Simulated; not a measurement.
In doubt: masses and optical values from hybrid runs of this build are listed as unsure (in some of the runs), which bears on the screening that GW takes from such a start.

Consider MgF2 (Sellaite).

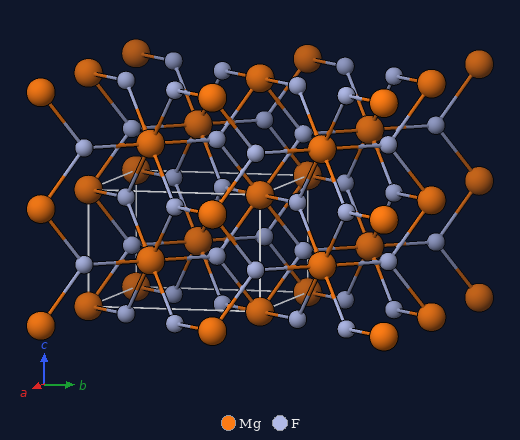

The structure (magnesium orange, fluorine light blue). 2×2×2 cells are drawn. Some periodic images of atoms are drawn too.

```cif
data_structure
_symmetry_space_group_name_H-M 'P 1'
_symmetry_Int_Tables_number 1
_cell_length_a 4.6250
_cell_length_b 4.6250
_cell_length_c 3.0520
_cell_angle_alpha 90.000
_cell_angle_beta 90.000
_cell_angle_gamma 90.000
_cell_volume 65.28
loop_
_atom_site_label
_atom_site_type_symbol
_atom_site_fract_x
_atom_site_fract_y
_atom_site_fract_z
_atom_site_occupancy
Mg1 Mg 0.00000 0.00000 0.00000 1
Mg2 Mg 0.50000 0.50000 0.50000 1
F3 F 0.30300 0.30300 0.00000 1
F4 F 0.19700 0.80300 0.50000 1
F5 F 0.69700 0.69700 0.00000 1
F6 F 0.80300 0.19700 0.50000 1
```

The cell and positions come from the Crystallography Open Database and are kept as given unless a step says otherwise. PAW set soft_2, made with PBE.

Gaps computed with an electronic-structure code without a self-energy: HSE06 9.45 eV, r2SCAN 8.05 eV and PBE0 10.21 eV.

Q: What gap should G0W0 on HSE06 give (4×4×6 mesh, 194 empty bands, screening to 120 eV, default PAW files)?

About 12.24 eV: on its mesh the run moves the gap from 9.45 eV by +2.79 eV. Among the scalar-relativistic levels given, PBE0 is nearest (−2.03 eV). Bands and cutoff are finite, so the gap is not at the basis limit. The miss can reach some tenths of an eV and take either sign; the mesh is an error of its own.

Measured cost of this study's runs, whether or not they are used above (MgF2, 6 atoms), all on 1 × NVIDIA H100 80GB HBM3 (shared by up to 6 runs) with 3 threads of AMD EPYC 7R13 (Zen 3), shared host:

| run | level | k-mesh | cutoff | empty bands | screening cutoff | frequencies | wall time |
| --- | --- | --- | --- | --- | --- | --- | --- |
| SCF and bands | HSE06 | 4×4×6 | 420 eV | – | – | – | 31 s |
| SCF and bands | r2SCAN | 6×6×8 | 500 eV | – | – | – | 14 s |
| G0W0 | HSE06 | 4×4×6 | 420 eV | 194 | 120 eV | contour deformation | 49 s |
| SCF and bands | PBE0 | 4×4×6 | 420 eV | – | – | – | 45 s |

[Paths, hosts, dates, memory and timing lines, banners, echoed tables and standing remarks are left out of the program output.]

[Logs are printed without paths, hosts, clocks, repeated set-up lines and the standing remarks that a program may print on its own settings, such as how far it seeks lower states.]

[Runs of the session that timed out or met a known fault of the program may be left out.]

[Cells called generated may have been cut or substituted from an entry of the Crystallography Open Database or the Materials Project.]

[Hosts, paths, dates, database ids (printed as entryN), source tags and the programs' standing remarks are cut or masked in the printed files.]
